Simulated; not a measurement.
# La4ZnCu: one candidate of a structure search, part 3 of 4

Aim: relax a trial structure of La4ZnCu and see where it ends.

DFT PBE, scalar-relativistic, plane waves, PAW. The steps go on from the part before.

**4. Full relaxation**

The end of the coarse run is made exact in the group found at a tolerance of 0.06 Å and reduced to its primitive cell.

The input, input.yaml:

```yaml
crystal:
  lattice:
    - [0.0, 4.5270634729, 4.5270634729]
    - [4.5270634729, 0.0, 4.5270634729]
    - [4.5270634729, 4.5270634729, 0.0]
  atoms:
    - { symbol: La, position: [0.6249480289, 0.6249480289, 0.1251559132] }
    - { symbol: La, position: [0.6249480289, 0.1251559132, 0.6249480289] }
    - { symbol: La, position: [0.1251559132, 0.6249480289, 0.6249480289] }
    - { symbol: La, position: [0.6249480289, 0.6249480289, 0.6249480289] }
    - { symbol: Zn, position: [0.25, 0.25, 0.25] }
    - { symbol: Cu, position: [0.0, 0.0, 0.0] }
basis:
  ecutwfc: 420
kpoints:
  mp_grid: { grid: [8, 8, 8] }
hamiltonian:
  xc: pbe
scf:
  occupations: { method: gaussian, width: 0.1 }
output:
  forces: true
  stress: true
  eigenvalues: true
  write_density: true
  write_potential: true
  elf: true
  volumetric_format: npy
relax:
  adjacent_minimum: "off"
  f_tol: 0.01
  max_steps: 80
  cell: { stress_tol: 0.05 }
```

On the command line:

```sh
> dft run input.yaml --threads 1 --pin off --max-ram 2560MiB --backend cpu --events-out ev --progress --plain --runs-dir out
```

Log:

```text
Warning: RAYON_NUM_THREADS=1 ignored (pool sized by the plan → 1); use --threads N
Engine: dft, x86_64-unknown-linux-gnu
Pseudopotentials: kind: paw
Pseudopotential: La, paw, valence charge 11, recommended cutoff 420 eV (normal), La.paw
Pseudopotential: Zn, paw, valence charge 12, recommended cutoff 420 eV (normal), Zn.paw
Pseudopotential: Cu, paw, valence charge 19, recommended cutoff 420 eV (normal), Cu.paw
Functional definition: PBE
  parameter kappa = 0.804
  parameter beta = 0.06672455060314922
  exchange = pbe_x(kappa = kappa, mu = beta*pi^2/3)
  correlation = pbe_c(beta = beta)
Crystal: 6 atoms, lattice volume = 185.558 Å³
Basis set: ecut = 420 eV, 3695 PW (Γ), exchange–correlation on 90×90×90 points (8 copies of the dense FFT grid, shifted against one another)
Bands: 45, of which v1, the nominal top of the filled ones, is band 38 counted from 1 (37 counted from 0)
Symmetry: 24 space group operations
Space group: F-43m (ITA 216), of the structure as read, at distance tolerance 5.7e-5 Å
k-points: 29 of 512 (time reversal used)
Non-local potential: La, projectors of the file, l = 0: 3, l = 1: 2, l = 2: 2, l = 3: 3
Non-local potential: Zn, projectors of the file, l = 0: 2, l = 1: 2, l = 2: 3, l = 3: 1
Non-local potential: Cu, projectors of the file, l = 0: 3, l = 1: 2, l = 2: 3, l = 3: 1
PAW form: soft (Blöchl's): semilocal exchange-correlation on the pseudo side does not see the compensation charge
PAW one-centre angular grid: La, 590 points (default); XC on 64 Gauss nodes
PAW one-centre angular grid: Zn, 590 points (default); XC on 64 Gauss nodes
PAW one-centre angular grid: Cu, 590 points (default); XC on 64 Gauss nodes
Initial density: superposition of atomic densities (neutral atoms: chi_scale 0, normalization atom), corrected by the library's trained network
Initial wavefunctions: pseudopotential atomic-orbital guess
Functional: x = pbe(κ = 0.804, μ = 0.2195149727645171), c = pbe(β = 0.06672455060314922)
SCF iter   1: F=—  HF=-34941.359204 eV  |F-HF|=—  |Δ(HF+E_count)|=         —  Δρ=6.07e-3  dr2=2.13e-1  ethr=1.77e-3  ⟨swp⟩=7.7  Hψ=5649  notcnv=0
preconditioner: auto → Kerker (q_TF=auto, 2.346 Å⁻¹)  [metal: Δε(μ)=0.003 eV  Ē_g=9.260 eV  σ=0.100 eV  W_gap=0.01  n_scr=50 (ndim 8)  ℏωp=20.9 eV  f_vac=0.000  D(μ)=10.30/eV (n_scr^D=112)]
SCF iter   2: F=—  HF=-34941.341727 eV  |F-HF|=—  |Δ(HF+E_count)|=   1.75e-2  Δρ=2.99e-3  dr2=5.05e-2  ethr=2.84e-4  ⟨swp⟩=2.8  Hψ=2049  notcnv=0  defer=33
SCF iter   3: F=—  HF=-34941.332617 eV  |F-HF|=—  |Δ(HF+E_count)|=   9.11e-3  Δρ=1.91e-3  dr2=7.44e-3  ethr=6.74e-5  ⟨swp⟩=2.1  Hψ=2151  notcnv=0  defer=33
SCF iter   4: F=—  HF=-34941.331187 eV  |F-HF|=—  |Δ(HF+E_count)|=   1.43e-3  Δρ=1.18e-3  dr2=2.33e-3  ethr=9.93e-6  ⟨swp⟩=2.0  Hψ=2328  notcnv=0  defer=33
SCF iter   5: F=—  HF=-34941.330863 eV  |F-HF|=—  |Δ(HF+E_count)|=   3.24e-4  Δρ=1.85e-4  dr2=8.47e-5  ethr=3.11e-6  ⟨swp⟩=2.0  Hψ=1491  notcnv=0  defer=33
SCF iter   6: F=—  HF=-34941.330939 eV  |F-HF|=—  |Δ(HF+E_count)|=   7.65e-5  Δρ=5.17e-5  dr2=5.70e-6  ethr=1.13e-7  ⟨swp⟩=2.9  Hψ=2677  notcnv=0  defer=32
SCF iter   7: F=—  HF=-34941.330941 eV  |F-HF|=—  |Δ(HF+E_count)|=   1.68e-6  Δρ=3.99e-5  dr2=2.48e-6  ethr=7.60e-9  ⟨swp⟩=2.0  Hψ=2376  notcnv=0  defer=32
SCF iter   8: F=—  HF=-34941.330941 eV  |F-HF|=—  |Δ(HF+E_count)|=   7.99e-8  Δρ=1.37e-5  dr2=2.23e-7  ethr=3.31e-9  ⟨swp⟩=2.0  Hψ=1626  notcnv=0  defer=32
SCF iter   9: F=-34941.330941 eV  HF=-34941.330941 eV  |F-HF|=1.67e-8  |Δ(HF+E_count)|=   1.28e-7  Δρ=4.31e-6  dr2=2.91e-8  ethr=1.33e-10  ⟨swp⟩=18.5  Hψ=10796  notcnv=0
SCF 1 converged in 9 iterations: F = -34941.330941 eV  dr2 = 2.91e-8
relax step   1: F+E_penalty+E_count = -34941.33094051 eV  Δ(F+E_penalty+E_count) = +0.000e0 eV  max|allowed force component| = 1.497e-2 eV/Å  Δτ_max = 0.0000 Å  P = +0.123 GPa  Ω = 185.558 Å³  (9 SCF iters, dr2 threshold 1.00e-7 eV, accepted)
Crystal: 6 atoms, lattice volume = 186.157 Å³
Initial density: handed on by an earlier stage of this run
Initial wavefunctions: those handed on with the density
iter 1 solved again at ethr=8.79e-6 eV; its pass at ethr=3.10e-3 eV (dr2=6.59e-3 eV) is discarded
SCF iter   1: F=—  HF=-34941.332456 eV  |F-HF|=—  |Δ(HF+E_count)|=         —  Δρ=1.24e-3  dr2=6.91e-3  ethr=8.79e-6  ⟨swp⟩=1.1  Hψ=5451  notcnv=0
preconditioner: auto → Kerker (q_TF=auto, 2.345 Å⁻¹)  [metal: Δε(μ)=0.003 eV  Ē_g=9.277 eV  σ=0.100 eV  W_gap=0.02  n_scr=50 (ndim 8)  ℏωp=20.9 eV  f_vac=0.000  D(μ)=9.94/eV (n_scr^D=112)]
SCF iter   2: F=—  HF=-34941.331527 eV  |F-HF|=—  |Δ(HF+E_count)|=   9.29e-4  Δρ=4.17e-4  dr2=1.28e-3  ethr=8.79e-6  ⟨swp⟩=2.0  Hψ=1476  notcnv=0
SCF iter   3: F=—  HF=-34941.331324 eV  |F-HF|=—  |Δ(HF+E_count)|=   2.03e-4  Δρ=4.11e-4  dr2=3.44e-4  ethr=1.71e-6  ⟨swp⟩=2.1  Hψ=1815  notcnv=0
SCF iter   4: F=—  HF=-34941.331273 eV  |F-HF|=—  |Δ(HF+E_count)|=   5.08e-5  Δρ=7.61e-5  dr2=1.47e-5  ethr=4.58e-7  ⟨swp⟩=2.2  Hψ=2030  notcnv=0
SCF iter   5: F=—  HF=-34941.331330 eV  |F-HF|=—  |Δ(HF+E_count)|=   5.69e-5  Δρ=1.91e-5  dr2=1.40e-6  ethr=1.96e-8  ⟨swp⟩=2.2  Hψ=2463  notcnv=0
SCF iter   6: F=—  HF=-34941.331330 eV  |F-HF|=—  |Δ(HF+E_count)|=   1.04e-7  Δρ=1.72e-5  dr2=3.38e-7  ethr=1.86e-9  ⟨swp⟩=2.4  Hψ=2239  notcnv=0
SCF iter   7: F=—  HF=-34941.331329 eV  |F-HF|=—  |Δ(HF+E_count)|=   1.77e-7  Δρ=5.38e-6  dr2=6.39e-8  ethr=4.51e-10  ⟨swp⟩=2.0  Hψ=1676  notcnv=0
SCF iter   8: F=—  HF=-34941.331329 eV  |F-HF|=—  |Δ(HF+E_count)|=   1.22e-9  Δρ=4.08e-6  dr2=3.91e-8  ethr=5.01e-11  ⟨swp⟩=11.4  Hψ=10235  notcnv=0
SCF iter   9: F=-34941.331329 eV  HF=-34941.331329 eV  |F-HF|=2.58e-9  |Δ(HF+E_count)|=   3.46e-9  Δρ=1.00e-6  dr2=2.84e-9  ethr=5.01e-11  ⟨swp⟩=8.1  Hψ=7892  notcnv=0
SCF 2 converged in 9 iterations: F = -34941.331329 eV  dr2 = 2.84e-9
relax step   2: F+E_penalty+E_count = -34941.33132943 eV  Δ(F+E_penalty+E_count) = -3.889e-4 eV  max|allowed force component| = 1.017e-3 eV/Å  Δτ_max = 0.0034 Å  P = +0.030 GPa  Ω = 186.157 Å³  energy of the carried Pulay correction = -6.028e-5 eV  (9 SCF iters, dr2 threshold 3.76e-8 eV, accepted)
Initial wavefunctions: pseudopotential atomic-orbital guess (no wavefunctions were taken with the density)
iter 1 solved again at ethr=1.28e-5 eV; its pass at ethr=3.10e-3 eV (dr2=9.64e-3 eV) is discarded
SCF iter   1: F=—  HF=-34941.331313 eV  |F-HF|=—  |Δ(HF+E_count)|=         —  Δρ=1.24e-5  dr2=3.86e-8  ethr=1.28e-5  ⟨swp⟩=3.0  Hψ=8400  notcnv=0
eigensolver tolerance schedule: the retry pair's looser diagonalisation over-reported the residual by 249764.08 of it (diagonalisation noise at an unbounded share of the residual, at the tolerance the schedule requests for it); recorded, not acted on — ethr = c·dr2/N_el stays at c = 1.0e-1
preconditioner: auto → Kerker (q_TF=auto, 2.345 Å⁻¹)  [metal: Δε(μ)=0.004 eV  Ē_g=9.264 eV  σ=0.100 eV  W_gap=0.02  n_scr=50 (ndim 8)  ℏωp=20.9 eV  f_vac=0.000  D(μ)=9.99/eV (n_scr^D=112)]
SCF iter   2: F=—  HF=-34941.331391 eV  |F-HF|=—  |Δ(HF+E_count)|=   7.82e-5  Δρ=6.74e-6  dr2=1.20e-8  ethr=5.14e-11  ⟨swp⟩=4.7  Hψ=4724  notcnv=0
SCF iter   3: F=—  HF=-34941.331392 eV  |F-HF|=—  |Δ(HF+E_count)|=   3.83e-7  Δρ=3.33e-6  dr2=7.34e-9  ethr=1.60e-11  ⟨swp⟩=2.0  Hψ=2262  notcnv=0
SCF iter   4: F=—  HF=-34941.331392 eV  |F-HF|=—  |Δ(HF+E_count)|=   9.89e-8  Δρ=1.11e-6  dr2=6.22e-10  ethr=9.78e-12  ⟨swp⟩=2.0  Hψ=1485  notcnv=0
SCF iter   5: F=—  HF=-34941.331392 eV  |F-HF|=—  |Δ(HF+E_count)|=   8.75e-9  Δρ=5.28e-7  dr2=1.70e-10  ethr=1.00e-12  ⟨swp⟩=2.0  Hψ=1731  notcnv=0
SCF iter   6: F=-34941.331392 eV  HF=-34941.331392 eV  |F-HF|=2.18e-11  |Δ(HF+E_count)|=   1.99e-9  Δρ=2.00e-7  dr2=5.13e-11  ethr=1.00e-12  ⟨swp⟩=9.4  Hψ=7566  notcnv=0
SCF 3 converged in 6 iterations: F = -34941.331392 eV  dr2 = 5.13e-11
relax step   3: F+E_penalty+E_count = -34941.33139163 eV  Δ(F+E_penalty+E_count) = -6.219e-5 eV  max|allowed force component| = 1.030e-3 eV/Å  Δτ_max = 0.0000 Å  P = +0.030 GPa  Ω = 186.157 Å³  stress off target by 3.02e-2 GPa  SCF on the basis re-selected at this cell (its energy is not comparable with the rows above)  (6 SCF iters)
basis re-selected at this cell: Δ(F+E_penalty+E_count) = -6.219e-5 eV, ΔP = -0.000 GPa vs the last step (what re-selecting the basis moved, of the pressure what is left beyond the Pulay correction that the steps carried, after the strain that the cell walked since its last selection, with what the two solves' SCF thresholds leave and, on support functions, any second-order correction that the steps lacked; it is no measure of the basis error at this ecutwfc). This SCF's stress stands 3.02e-2 GPa from its target on what of the cell is left free (relax.cell.stress_tol is 5.00e-2 GPa) and its largest allowed force component is 1.03e-3 eV/Å (relax.f_tol is 1.00e-2 eV/Å): within both
SCF converged after 6 iterations
Free energy (F): -34941.331392 eV
Harris-Foulkes:  -34941.331392 eV  (|F-HF|=2.18e-11)
Internal energy: -34941.281431 eV  (E = F + TS)
E sigma→0 (E₀):  -34941.306411 eV
Entropy (-TS):   -0.049961 eV (-8.327 meV/atom)
Fermi energy:    10.243581 eV
--- Per-component energies (eV) ---
  E_band       = -627.145897
  E_kinetic    = 1212.284172
  E_local      = -9093.431710  (includes V_loc(G=0)·N_el)
  E_nonlocal   = 1390.290999
  E_hartree    = 3866.154693
  E_xc         = -783.424820
  E_vxc        = -757.016252  (∫ρ·V_xc dr)
  E_paw        = -25161.660789  (= ΣΔE_a)
  E_vpaw       = -1111.583012  (= ΣTr[D̂ρ^β])
  E_aug_tail   = -0.000026  (compensation charges beyond the density's cutoff)
  E_ewald      = -6371.493951
  E_smearing   = -0.049961  (= −TS)
  E_closure    = -0.000000  (closes the sum)
  Σ components = -34941.331392   (vs F -34941.331392, Δ=0.00e0)
--- Forces (eV/Å), atoms counted from 1 ---
  atom   1  La    -0.00102964    -0.00102964     0.00102964
  atom   2  La    -0.00102964     0.00102964    -0.00102964
  atom   3  La     0.00102964    -0.00102964    -0.00102964
  atom   4  La     0.00102964     0.00102964     0.00102964
  atom   5  Zn    -0.00000000    -0.00000000    -0.00000000
  atom   6  Cu     0.00000000     0.00000000     0.00000000
  max |Σ_I F_I| component: 1.94e-17 eV/Å
--- Stress (GPa, compression-positive) ---
        0.030195      -0.000000      -0.000000
       -0.000000       0.030195       0.000000
       -0.000000       0.000000       0.030195
  P = ⅓ Tr σ = 0.0302 GPa (0.302 kbar)
--- Band table (eV; the first three rows and the last of 29) ---
  k-point 0: bands = ["-101.4850", "-58.8728", "-58.8728", "-58.8728", "-22.7831", "-22.1081", "-22.1081", "-22.1081", "-8.5380", "-7.0941", "-7.0941", "-7.0941", "-6.5827", "-6.5827", "-5.2200", "-5.2200", "-5.2200", "-4.7605", "-4.7605", "-4.7605", "3.7659", "3.7659", "3.7721", "3.7721", "3.7721", "5.6605", "7.6296", "8.2932", "8.2932", "8.2932", "8.3497", "8.3497", "8.5273", "8.5273", "8.5273", "9.4028", "9.6698", "9.6698", "9.6698", "10.2353", "10.2353", "11.5325", "11.7716", "11.7716", "11.7716"]
  k-point 1: bands = ["-101.4850", "-58.8728", "-58.8728", "-58.8728", "-22.7658", "-22.1293", "-22.1083", "-22.1083", "-8.4641", "-7.0734", "-7.0574", "-7.0574", "-6.5650", "-6.5650", "-5.2788", "-5.2788", "-5.2197", "-4.9139", "-4.7800", "-4.7800", "3.7647", "3.7647", "3.7711", "3.7726", "3.7726", "5.7637", "7.7958", "8.1562", "8.2888", "8.2888", "8.3440", "8.3440", "8.3955", "8.6594", "8.6594", "9.4779", "9.7574", "9.7574", "10.0582", "10.3028", "10.3028", "11.4912", "11.7370", "11.7370", "11.7733"]
  k-point 2: bands = ["-101.4850", "-58.8728", "-58.8728", "-58.8728", "-22.7183", "-22.1863", "-22.1087", "-22.1087", "-8.2732", "-6.9927", "-6.9713", "-6.9713", "-6.4941", "-6.4941", "-5.4597", "-5.4597", "-5.3221", "-5.2192", "-4.8133", "-4.8133", "3.7625", "3.7625", "3.7685", "3.7730", "3.7730", "6.0495", "7.7703", "8.1755", "8.2922", "8.2922", "8.3373", "8.3373", "8.4210", "9.0016", "9.0016", "9.5343", "9.9082", "9.9082", "10.5717", "10.5717", "10.8130", "11.1614", "11.5731", "11.5731", "11.6712"]
  k-point 28: bands = ["-101.4850", "-58.8728", "-58.8728", "-58.8728", "-22.4687", "-22.4561", "-22.1109", "-22.1109", "-7.3169", "-7.2932", "-6.6615", "-6.6515", "-6.1882", "-6.1619", "-6.1360", "-6.1212", "-5.5460", "-5.5453", "-5.1191", "-5.1185", "3.7556", "3.7609", "3.7676", "3.7698", "3.7711", "6.8528", "7.8655", "8.2298", "8.3167", "8.3199", "8.3368", "8.4017", "9.5051", "9.5167", "9.8564", "9.9127", "10.0965", "10.2205", "10.5242", "10.6321", "10.8624", "10.9961", "11.4563", "11.4626", "11.4817"]
--- Relaxed structure (2 steps of the walk, 2 accepted, 1 SCFs on fresh bases) ---
  F+E_penalty+E_count = -34941.33139163 eV   max|allowed force component| = 1.030e-3 eV/Å   (the final SCF, on the basis selected at the relaxed cell)
  cell:  # Å, volume = 186.1569 Å³
    - [4.0762976263164716e-34, 4.531928617692817, 4.531928617692817]
    - [4.531928617692817, 1.0190744065791178e-33, 4.531928617692817]
    - [4.531928617692817, 4.531928617692817, 6.114446439474707e-34]
  atoms:
    - { symbol: La, position: [0.6247311321710061, 0.6247311321710061, 0.1258066034869817] }
    - { symbol: La, position: [0.6247311321710061, 0.1258066034869817, 0.6247311321710061] }
    - { symbol: La, position: [0.1258066034869817, 0.6247311321710061, 0.6247311321710061] }
    - { symbol: La, position: [0.6247311321710061, 0.6247311321710061, 0.6247311321710061] }
    - { symbol: Zn, position: [0.25, 0.25, 0.25] }
    - { symbol: Cu, position: [1.1325329717551777e-18, 1.1804316671887974e-18, 1.1804316671887974e-18] }
```

Wall time 75 s (1 thread of AMD EPYC 7B13 (Zen 3), shared host); peak memory 0.59 GiB.

The steps of the relaxation:

| step | E - E(step 1) (eV/cell) | largest force component (eV/Å) | pressure (GPa) | volume (Å³) |
| --- | --- | --- | --- | --- |
| 1 | 0.0000 | 0.0150 | 0.12 | 185.56 |
| 2 | -0.0004 | 0.0010 | 0.03 | 186.16 |
| 3 | -0.0005 | 0.0010 | 0.03 | 186.16 |

Step 1 is the start. Step 3 repeats the geometry before it on a plane-wave basis chosen anew for that cell, so its energy need not be comparable with the rows above.

Lengths and angles in the start's conventional setting:

|  | before | after | change |
| --- | --- | --- | --- |
| a (Å) | 9.054 | 9.064 | +0.1 % |
| b (Å) | 9.054 | 9.064 | +0.1 % |
| c (Å) | 9.054 | 9.064 | +0.1 % |
| volume (Å³/atom) | 30.93 | 31.03 | +0.3 % |
| shortest distance (Å) | 3.200 | 3.198 | -0.1 % |
| space group (0.01 Å) | F-43m | F-43m | same |

Forces and stress were held to the start's 24 operations: a distortion of lower symmetry was not tested.

The maps below are laid out on this run's own conventional cell (a, b, c = 9.064, 9.064, 9.064 Å).

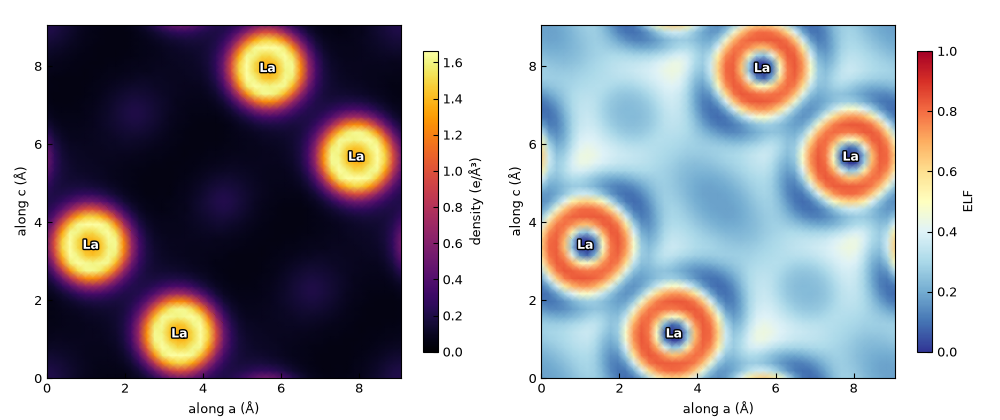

Density (left) and ELF (right) in a lattice plane of the grid's cell (edges 9.06 and 9.06 Å, at 0.125 of the third edge), which holds La. Only atoms in the plane are labelled. Both are smooth fields of the valence electrons: close to the nuclei they are not physical.

[end of part 3 of 4]
